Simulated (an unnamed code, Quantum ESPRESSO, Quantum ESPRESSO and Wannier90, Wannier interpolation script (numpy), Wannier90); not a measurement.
# Berry curvature and Hall response of FeNi

Aim: the intrinsic anomalous Hall and Nernst conductivities of FeNi, and how far they are converged.

Program: Quantum ESPRESSO and Wannier90. Level of theory: PBE, plane waves, spinors with spin–orbit coupling; Wannier interpolation. Results are calculated unless marked as measured.

### 1. Starting point

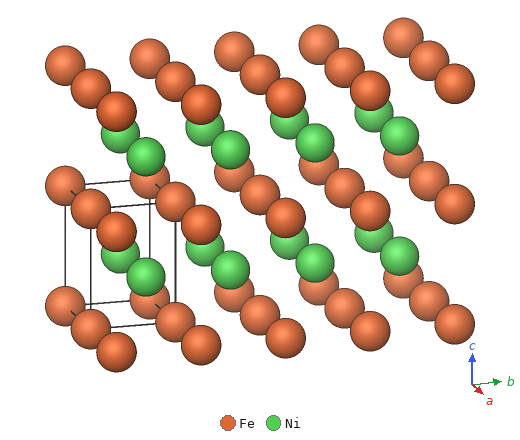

The cell as given, slightly off an axis (iron orange, nickel green). 2×4×2 cells are drawn. Some periodic images of atoms are drawn too.

The cell is taken from the Crystallography Open Database. 

### 2. Self-consistent run

Without spin–orbit coupling the anomalous Hall conductivity of a collinear magnet vanishes, so the run uses two-component states. It also sets the energy scale for the windows of the Wannier step. With the coupling on, the direction of the moments lowers the symmetry and decides which components may be finite.

Starting order: parallel moments, majority spin along (0.00, 0.00, 1.00).

The input, scf.in:

```
&control
  calculation = 'scf', prefix = 'w', outdir = './tmp', pseudo_dir = './pseudo'
/
&system
  ibrav = 0, nat = 2, ntyp = 2
  ecutwfc = 83
  occupations = 'smearing', smearing = 'fd', degauss = 0.003675
  nbnd = 55
  noncolin = .true., lspinorb = .true.
  starting_magnetization(1) = 0.262, angle1(1) = 0.0000, angle2(1) = 0.0000
  starting_magnetization(2) = 0.067, angle1(2) = 0.0000, angle2(2) = 0.0000
/
&electrons
  conv_thr = 1e-09, mixing_beta = 0.4, mixing_mode = 'plain', electron_maxstep = 100
/
CELL_PARAMETERS angstrom
 2.53300000 0.00000000 0.00000000
 0.00000000 2.53300000 0.00000000
 0.00000000 0.00000000 3.58200000
ATOMIC_SPECIES
 Fe 1.0 Fe.upf
 Ni 1.0 Ni.upf
ATOMIC_POSITIONS crystal
 Fe 0.00000000 0.00000000 0.00000000
 Ni 0.50000000 0.50000000 0.50000000
K_POINTS automatic
 8 8 6 0 0 0
```

Launch:

```
> OMP_NUM_THREADS=1 mpirun -n 4 pw.x -nk 4 -in scf.in > scf.out
```

The program printed:

```text
[excerpt: banner, timings and solver notes left out]
Program PWSCF v.7.5 starts
     bravais-lattice index     =            0
     lattice parameter (alat)  =       4.7867  a.u.
     unit-cell volume          =     155.0931 (a.u.)^3
     number of atoms/cell      =            2
     number of atomic types    =            2
     number of electrons       =        34.00
     number of Kohn-Sham states=           55
     kinetic-energy cutoff     =      83.0000  Ry
     charge density cutoff     =     332.0000  Ry
     scf convergence threshold =      1.0E-09
     mixing beta               =       0.4000
     number of iterations used =            8  plain     mixing
     Exchange-correlation= PBE
                           (   1   4   3   4   0   0   0)
     Noncollinear calculation with spin-orbit
     celldm(1)=   4.786676  celldm(2)=   0.000000  celldm(3)=   0.000000
     celldm(4)=   0.000000  celldm(5)=   0.000000  celldm(6)=   0.000000
     crystal axes: (cart. coord. in units of alat)
               a(1) = (   1.000000   0.000000   0.000000 )
               a(2) = (   0.000000   1.000000   0.000000 )
               a(3) = (   0.000000   0.000000   1.414133 )
     reciprocal axes: (cart. coord. in units 2 pi/alat)
               b(1) = (  1.000000  0.000000  0.000000 )
               b(2) = (  0.000000  1.000000  0.000000 )
               b(3) = (  0.000000  0.000000  0.707147 )
     PseudoPot. # 1 for Fe read from file:
     ./pseudo/Fe.upf
     Pseudo is Norm-conserving + core correction, Zval = 16.0
     Generated using ONCVPSP code by D. R. Hamann
     PseudoPot. # 2 for Ni read from file:
     ./pseudo/Ni.upf
     Pseudo is Norm-conserving + core correction, Zval = 18.0
     Generated using ONCVPSP code by D. R. Hamann
     atomic species   valence    mass     pseudopotential
     Fe               16.00     1.00000     Fe( 1.00)
     Ni               18.00     1.00000     Ni( 1.00)
     16 Sym. Ops., with inversion, found
   Cartesian axes
     site n.     atom                  positions (alat units)
         1        Fe     tau(   1) = (   0.0000000   0.0000000   0.0000000  )
         2        Ni     tau(   2) = (   0.5000000   0.5000000   0.7070667  )
     number of k points=    60  Fermi-Dirac smearing, width (Ry)=  0.0037
                       cart. coord. in units 2pi/alat
        k(    1) = (   0.0000000   0.0000000   0.0000000), wk =   0.0026042
        k(    2) = (   0.0000000   0.0000000   0.1178578), wk =   0.0052083
[... cut ...]
    16.7635  16.7908  16.9386  16.9821  17.2918  17.6890  18.3871  18.3933
    18.4641  18.5496  19.7917  20.5343  21.3375  21.3455  21.8420  21.8468
    26.9067  27.3120  27.9493  28.1500  30.6334  30.6848  30.7138  30.7650
    31.0250  31.0474  31.7699  32.4889  38.9652  38.9688  39.3846
          k =-0.5000-0.5000 0.2357 (  1992 PWs)   bands (ev):
   -85.6194 -84.7885 -70.4190 -67.3998 -47.3069 -47.0276 -45.3464 -44.9536
   -44.6558 -44.4581 -37.2629 -36.8810 -36.1094 -33.8514 -33.3082 -33.0153
    13.2758  14.0141  14.0491  14.0519  14.6166  15.1850  15.2962  15.3409
    15.7099  15.7411  16.4822  16.6338  17.2086  17.2126  17.2987  17.6929
    17.8804  18.4643  19.5408  20.5347  23.2681  23.2763  23.8922  23.8939
    27.2170  27.4620  28.0097  28.0337  28.1068  28.1214  28.6093  28.6107
    29.1254  29.4872  30.2839  31.2067  42.5922  42.5957  42.8607
          k =-0.5000-0.5000-0.3536 (  1984 PWs)   bands (ev):
   -85.6193 -84.7884 -70.4190 -67.3997 -47.3066 -47.0275 -45.3460 -44.9534
   -44.6557 -44.4578 -37.2631 -36.8817 -36.1096 -33.8516 -33.3092 -33.0154
    13.5037  14.3814  14.4569  14.4886  14.8112  15.0137  15.0833  15.5964
    15.6612  15.6945  16.1363  16.4270  16.6175  16.6197  17.2877  17.3532
    17.6920  18.4662  19.3905  20.5353  25.4975  25.5475  25.6133  25.6524
    26.0274  26.1254  26.2218  26.3171  27.5934  27.7483  27.9782  28.0825
    28.0976  28.9416  29.6187  30.7137  46.6273  46.6322  46.7634
     the Fermi energy is    18.0052 ev
!    total energy              =    -586.19191205 Ry
     estimated scf accuracy    <          1.6E-10 Ry
     smearing contrib. (-TS)   =      -0.00079748 Ry
     internal energy E=F+TS    =    -586.19111457 Ry
     The total energy is F=E-TS. E is the sum of the following terms:
     one-electron contribution =    -273.73879573 Ry
     hartree contribution      =     158.11021178 Ry
     xc contribution           =     -78.41299912 Ry
     ewald contribution        =    -392.14953150 Ry
     total magnetization       =     0.00     0.00     3.40 Bohr mag/cell
     absolute magnetization    =     3.71 Bohr mag/cell
     convergence has been achieved in  13 iterations
     XML data file, charge density, pseudopotentials, collected wavefunctions
     Called by init_run:
     Called by electrons:
     Called by c_bands:
     Called by *egterg:
     Called by h_psi:
                                        0.00s GPU  (     650 calls)
     General routines
     Parallel routines
=------------------------------------------------------------------------------=
   JOB DONE.
=------------------------------------------------------------------------------=
=------------------------------------------------------------------------------=
   JOB DONE.
=------------------------------------------------------------------------------=
```

Wall time 38 s (4 MPI ranks of Intel Xeon 6975P-C (Granite Rapids), shared host); 2.5 min of CPU time.

Read from the output:

```yaml
fermi_energy: 18.01 eV
magnetization: 0, 0, 3.4 μB
absolute_magnetization: 3.71 μB
```

Spin moment in the sphere by atom:

| atom | x (μB) | y (μB) | z (μB) | size |
| --- | --- | --- | --- | --- |
| Fe1 | 0.00 | 0.00 | 2.78 | 2.78 |
| Ni2 | 0.00 | 0.00 | 0.71 | 0.71 |

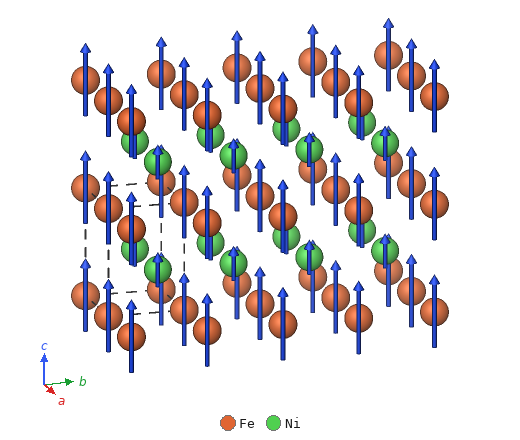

Spin moment in the sphere as arrows, the longest 2.78 μB. Each arrow also spans its atom, so small moments look longer than they are. 2×4×2 cells are drawn. Some periodic images of atoms are drawn too.

The run ends ferromagnetic, in the typed pattern.

### 3. Reference path

A path that lies mostly off the mesh serves as the test of the interpolation.

The input, bands.in:

```
&control
  calculation = 'bands', prefix = 'w', outdir = './tmp', pseudo_dir = './pseudo', verbosity = 'low'
/
&system
  ibrav = 0, nat = 2, ntyp = 2
  ecutwfc = 83
  occupations = 'smearing', smearing = 'fd', degauss = 0.003675
  nbnd = 55
  noncolin = .true., lspinorb = .true.
  starting_magnetization(1) = 0.262, angle1(1) = 0.0000, angle2(1) = 0.0000
  starting_magnetization(2) = 0.067, angle1(2) = 0.0000, angle2(2) = 0.0000
/
&electrons
  conv_thr = 1e-09, mixing_beta = 0.4, mixing_mode = 'plain', electron_maxstep = 100, diago_full_acc = .true.
/
CELL_PARAMETERS angstrom
 2.53300000 0.00000000 0.00000000
 0.00000000 2.53300000 0.00000000
 0.00000000 0.00000000 3.58200000
ATOMIC_SPECIES
 Fe 1.0 Fe.upf
 Ni 1.0 Ni.upf
ATOMIC_POSITIONS crystal
 Fe 0.00000000 0.00000000 0.00000000
 Ni 0.50000000 0.50000000 0.50000000
K_POINTS crystal_b
6
 0.00000000 0.00000000 0.00000000 10
 0.00000000 0.50000000 0.00000000 10
 0.50000000 0.50000000 0.00000000 10
 0.00000000 0.00000000 0.00000000 10
 0.00000000 0.00000000 0.50000000 10
 0.00000000 0.50000000 0.50000000 10
```

Launch:

```
> OMP_NUM_THREADS=1 mpirun -n 4 pw.x -nk 4 -in bands.in > bands.out
```

The program printed:

```text
[excerpt: banner, timings and solver notes left out]
[banner, memory and clock lines left out]
     bravais-lattice index     =            0
     lattice parameter (alat)  =       4.7867  a.u.
     unit-cell volume          =     155.0931 (a.u.)^3
     number of atoms/cell      =            2
     number of atomic types    =            2
     number of electrons       =        34.00
     number of Kohn-Sham states=           55
     kinetic-energy cutoff     =      83.0000  Ry
     charge density cutoff     =     332.0000  Ry
     Exchange-correlation= PBE
[...]
-85.6278 -84.7972 -70.4416 -67.4244 -47.2782 -47.0148 -45.3031 -44.9379
   -44.6544 -44.4096 -37.1908 -36.8942 -36.0077 -33.7782 -33.3262 -32.8952
    12.8001  13.2069  13.9338  14.0215  15.0953  15.2128  15.3762  15.4635
    16.5010  16.6167  16.8703  17.1422  17.2400  17.2781  17.3153  17.6105
    17.6105  17.6731  17.7245  17.7435  18.6675  19.6284  19.7929  19.9886
    23.4366  23.9448  24.6772  25.1478  38.5793  38.7448  38.8386  38.9858
    41.1131  41.1519  41.3812  41.5899  42.2225  42.3662  42.7092
     XML data file, pseudopotentials, collected wavefunctions
                                        0.00s GPU  (     493 calls)
                                        0.00s GPU  (     493 calls)
```

Wall time 16 s (4 MPI ranks); 63 s of CPU time.

### 4. Non-self-consistent run

This interface needs every point of a uniform mesh, without symmetry, and many empty states for the outer window.

The input, nscf.in:

```
&control
  calculation = 'nscf', prefix = 'w', outdir = './tmp', pseudo_dir = './pseudo', verbosity = 'low'
/
&system
  ibrav = 0, nat = 2, ntyp = 2
  ecutwfc = 83
  occupations = 'smearing', smearing = 'fd', degauss = 0.003675
  nbnd = 90
  noncolin = .true., lspinorb = .true.
  starting_magnetization(1) = 0.262, angle1(1) = 0.0000, angle2(1) = 0.0000
  starting_magnetization(2) = 0.067, angle1(2) = 0.0000, angle2(2) = 0.0000
  nosym = .true., noinv = .true.
/
&electrons
  conv_thr = 1e-09, mixing_beta = 0.4, mixing_mode = 'plain', electron_maxstep = 100, diago_full_acc = .true.
/
CELL_PARAMETERS angstrom
 2.53300000 0.00000000 0.00000000
 0.00000000 2.53300000 0.00000000
 0.00000000 0.00000000 3.58200000
ATOMIC_SPECIES
 Fe 1.0 Fe.upf
 Ni 1.0 Ni.upf
ATOMIC_POSITIONS crystal
 Fe 0.00000000 0.00000000 0.00000000
 Ni 0.50000000 0.50000000 0.50000000
K_POINTS crystal
100
 0.0000000000 0.0000000000 0.0000000000 0.01000000
 0.0000000000 0.0000000000 0.2500000000 0.01000000
 0.0000000000 0.0000000000 0.5000000000 0.01000000
 ... (the rest of the uniform mesh)
```

Launch:

```
> OMP_NUM_THREADS=1 mpirun -n 4 pw.x -nk 4 -in nscf.in > nscf.out
```

The program printed:

```text
[excerpt: banner, timings and solver notes left out]
[banner, memory and clock lines left out]
     bravais-lattice index     =            0
     lattice parameter (alat)  =       4.7867  a.u.
     unit-cell volume          =     155.0931 (a.u.)^3
     number of atoms/cell      =            2
     number of atomic types    =            2
     number of electrons       =        34.00
     number of Kohn-Sham states=           90
     kinetic-energy cutoff     =      83.0000  Ry
     charge density cutoff     =     332.0000  Ry
[...]
new r_m :   0.4125 (alat units)  1.9744 (a.u.) for type    2
     The potential is recalculated from file :
     ./tmp/w.save/charge-density
     Starting wfcs are   40 randomized atomic wfcs +   50 random wfcs
     Band Structure Calculation
     End of band structure calculation
     Number of k-points >= 100: set verbosity='high' to print the bands.
     the Fermi energy is    18.0842 ev
     (compare with:    18.0052 eV, computed in scf)
     XML data file, pseudopotentials, collected wavefunctions
                                        0.00s GPU  (     912 calls)
                                        0.00s GPU  (     912 calls)
```

Elapsed: 58 s, on 4 MPI ranks.

### 5. Overlaps, projections and spin matrices

Overlaps between neighbouring points give spreads and the position operator; the spin matrices serve the spin current.

The input, pw2wan.in:

```
&inputpp
  outdir = './tmp', prefix = 'w', seedname = 'w'
  write_mmn = .true., write_amn = .true., write_spn = .true., spn_formatted = .true.
/
```

Launch:

```
> OMP_NUM_THREADS=1 mpirun -n 4 pw2wannier90.x -in pw2wan.in > pw2wannier90.out
```

The program printed:

```text
[excerpt: banner, timings and solver notes left out]
[banner, memory and clock lines left out]
     Reading nscf_save data
     ./tmp/w.save/
     IMPORTANT: XC functional enforced from input :
     Exchange-correlation= PBE
                           (   1   4   3   4   0   0   0)
     Any further DFT definition will be discarded
     Please, verify this is what you really want
     Reading collected, re-writing distributed wavefunctions
      Spin CASE ( non-collinear )
  Wannier mode is: standalone
  -----------------
  *** Reading nnkp
  -----------------
[...]
0.000000    0.000000    0.000000  1  1  1    1.000000
[... cut ...]
  *** Compute  A projections
  Number of local k points =      100
  AMN calculated
  ---------------
  *** Compute  M
  ---------------
  Number of local k points =      100
  MMN calculated
  ------------------
  *** Compute  Spin
  ------------------
  Number of local k points =      100
  SPIN calculated
  *** Orbital terms are not computed
  *** SHC terms are not computed
  ----------------
  *** Write bands
  ----------------
  *** Plot info is not printed
  *** Parity info is not printed
  ------------
  *** Stop pp
  ------------
     Internal routines:
     Internal routines:
```

Run time: 17 s. Hardware: 4 MPI ranks.

### 6. Subspace and localisation

Wannier90 first disentangles the subspace, then fixes the gauge.

The input, w.win:

```
num_wann = 36
num_bands = 74
exclude_bands = 1-16
dis_win_max = 69.99
dis_froz_max = 21.01
dis_num_iter = 200
dis_conv_tol = 1e-7
dis_mix_ratio = 0.8
num_iter = 200
conv_tol = 1e-6
conv_window = 4
num_print_cycles = 50
guiding_centres = true
spinors = true
spn_formatted = true
write_u_matrices = true
begin projections
f=0.000000,0.000000,0.000000:s;p;d
f=0.500000,0.500000,0.500000:s;p;d
end projections
begin unit_cell_cart
ang
 2.53300000 0.00000000 0.00000000
 0.00000000 2.53300000 0.00000000
 0.00000000 0.00000000 3.58200000
end unit_cell_cart
begin atoms_frac
Fe 0.00000000 0.00000000 0.00000000
Ni 0.50000000 0.50000000 0.50000000
end atoms_frac
mp_grid = 5 5 4
begin kpoints
 0.0000000000 0.0000000000 0.0000000000
 0.0000000000 0.0000000000 0.2500000000
 0.0000000000 0.0000000000 0.5000000000
 ... (the rest of the uniform mesh)
end kpoints
```

Launch:

```
> OMP_NUM_THREADS=1 mpirun -n 4 wannier90.x w > wannier90.out
```

The program printed:

```text
[excerpt: banners, tables of k-points and intermediate centres left out]
                                    SYSTEM
                                    ------
                              Lattice Vectors (Ang)
                    a_1     2.533000   0.000000   0.000000
                    a_2     0.000000   2.533000   0.000000
                    a_3     0.000000   0.000000   3.582000
                   Unit Cell Volume:      22.98243  (Ang^3)
                        Reciprocal-Space Vectors (Ang^-1)
                    b_1     2.480531   0.000000   0.000000
                    b_2     0.000000   2.480531   0.000000
                    b_3     0.000000   0.000000   1.754100
 *----------------------------------------------------------------------------*
 |   Site       Fractional Coordinate          Cartesian Coordinate (Ang)     |
 +----------------------------------------------------------------------------+
 | fe   1   0.00000   0.00000   0.00000   |    0.00000   0.00000   0.00000    |
 | ni   1   0.50000   0.50000   0.50000   |    1.26650   1.26650   1.79100    |
 *----------------------------------------------------------------------------*
                                ------------
                                K-POINT GRID
                                ------------
             Grid size =  5 x  5 x  4      Total points =  100
 *---------------------------------- MAIN ------------------------------------*
 |  Number of Wannier Functions               :                36             |
 |  Number of Objective Wannier Functions     :                36             |
 |  Number of input Bloch states              :                74             |
[... cut ...]
  WF centre and spread    4  ( -0.105408, -0.180516, -0.563563 )     0.78641478
  WF centre and spread    5  ( -0.389366,  0.415460,  0.190208 )     0.84175754
  WF centre and spread    6  ( -0.051880, -0.553454,  0.108565 )     0.79239461
  WF centre and spread    7  (  0.250985, -0.160565,  0.495412 )     0.81282157
  WF centre and spread    8  (  0.569374,  0.230471, -0.062869 )     0.83244545
  WF centre and spread    9  ( -0.001503, -0.024733, -0.602971 )     0.79975901
  WF centre and spread   10  (  0.048754,  0.055255,  0.582802 )     0.76981586
  WF centre and spread   11  ( -0.052549,  0.024041, -0.021632 )     0.50325859
  WF centre and spread   12  (  0.016108, -0.004958, -0.023743 )     0.52380929
  WF centre and spread   13  (  0.007888,  0.031254, -0.036837 )     0.48523694
  WF centre and spread   14  (  0.009761,  0.140696, -0.178362 )     0.61969725
  WF centre and spread   15  ( -0.071588,  0.002779, -0.007122 )     0.48352068
  WF centre and spread   16  ( -0.219939, -0.057491,  0.067506 )     0.66220848
  WF centre and spread   17  (  0.207645, -0.205704, -0.012023 )     0.65412665
  WF centre and spread   18  (  0.154007, -0.082360,  0.033039 )     0.63587521
  WF centre and spread   19  (  0.891468,  1.021900,  1.372377 )     0.85385442
  WF centre and spread   20  (  0.709787,  1.244741,  1.815753 )     0.73237602
  WF centre and spread   21  (  1.640197,  1.704420,  1.606938 )     0.82297829
  WF centre and spread   22  (  1.305381,  1.241191,  2.356342 )     0.73476301
  WF centre and spread   23  (  0.935071,  1.532490,  2.211747 )     0.83815269
  WF centre and spread   24  (  1.774316,  1.111944,  1.741939 )     0.72146551
  WF centre and spread   25  (  1.645991,  0.855372,  2.019335 )     0.82326939
  WF centre and spread   26  (  1.413024,  1.819689,  1.788408 )     0.75510556
  WF centre and spread   27  (  1.191625,  1.209339,  1.706477 )     0.51409523
  WF centre and spread   28  (  1.232177,  1.270460,  1.237389 )     0.72582034
  WF centre and spread   29  (  1.378619,  1.284691,  1.777909 )     0.53829020
  WF centre and spread   30  (  1.264245,  1.266483,  1.805772 )     0.42133952
  WF centre and spread   31  (  1.282509,  1.294151,  1.764801 )     0.49754035
  WF centre and spread   32  (  1.266682,  1.277322,  1.801213 )     0.42110907
  WF centre and spread   33  (  1.277298,  1.204552,  1.785431 )     0.42615827
  WF centre and spread   34  (  1.222774,  0.797824,  1.784263 )     0.69465153
  WF centre and spread   35  (  1.158009,  1.293076,  1.874263 )     0.58003724
  WF centre and spread   36  (  1.208192,  1.370971,  1.788210 )     0.48052292
  Sum of centres and spreads ( 22.801451, 22.797017, 32.235273 )    24.14102943
         Spreads (Ang^2)       Omega I      =    18.638029863
        ================       Omega D      =     0.006121997
                               Omega OD     =     5.496877568
    Final Spread (Ang^2)       Omega Total  =    24.141029428
 Writing checkpoint file w.chk... done
 *---------------------------------------------------------------------------*
 |                               PLOTTING                                    |
 *---------------------------------------------------------------------------*
 *===========================================================================*
 *===========================================================================*
 All done: wannier90 exiting
```

Hardware: 4 MPI ranks.

This step gave:

- gauge-invariant spread: 18.64 Å²
- diagonal spread: 0.006122 Å²
- off-diagonal spread: 5.497 Å²
- total spread: 24.14 Å²

(Continued in part 2 of 3.)

[Logs and program files are shortened in this print: banners, set-up blocks, solver, clock and traceback lines can be left out without a mark of their own.]

[Logs are printed without paths, hosts, clocks, repeated set-up lines and the standing remarks that a program may print on its own settings, such as how far it seeks lower states.]

[Hosts, paths, dates, database ids (printed as entryN), source tags and the programs' standing remarks are cut or masked in the printed files.]

[Where a cell is said to come from a database of computed structures, the database is the Materials Project.]

[Lattice constants of own cells that a recipe calls measured were typed without a cited source.]
